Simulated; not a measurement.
# Bands of Hg₂I₂ along high-symmetry lines

Hg₂I₂ (space group I4/mmm, No. 139), a = 4.654 Å and c = 11.624 Å. The bands below were taken from a PBEsol calculation by the program (a plane-wave cutoff of 420 eV and 8 × 8 × 8 k-points). Dots are the computed points. Zero is the top of the valence band.

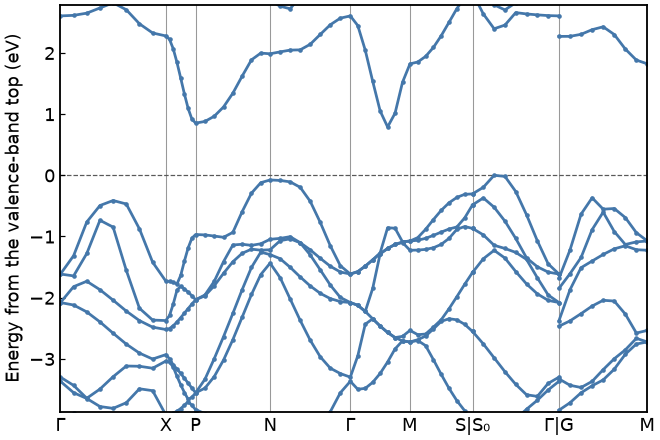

Along this path the valence-band top lies between S₀ and Γ (about 25 % of the way from S₀) and the conduction-band bottom between M and Γ (about 37 % of the way from M). The gap between them is 0.79 eV and indirect; the smallest vertical gap is 1.65 eV, between M and Γ (about 37 % of the way from M). Spin–orbit coupling is left out; with Hg and I in the crystal it would split and shift some of these bands, gaps included.

| point | highest filled (eV) | lowest empty (eV) | difference (eV) |
| --- | --- | --- | --- |
| Γ | −1.61 | 2.60 | 4.22 |
| X | −1.73 | 2.28 | 4.01 |
| P | −0.97 | 0.85 | 1.82 |
| N | −0.08 | 1.99 | 2.06 |
| M | −1.07 | 1.82 | 2.90 |
| S | −0.30 | 2.98 | 3.28 |
| S₀ | −0.30 | 2.98 | 3.28 |
| G | −1.68 | 2.27 | 3.95 |

Some of these levels lie outside the frame of the plot.

What the underlying runs cost (PBEsol+D3(BJ), HgI, 4 atoms, k-mesh 8×8×8, cutoff 420 eV), all on 2 threads of Intel Xeon Platinum 8375C at 2.90GHz (Ice Lake), shared host:

| run | dense mesh | wall time |
| --- | --- | --- |
| cell relaxation | – | 42 s |
| SCF, dense-mesh levels and bands, from a saved state | 16×16×16 | 38 s |
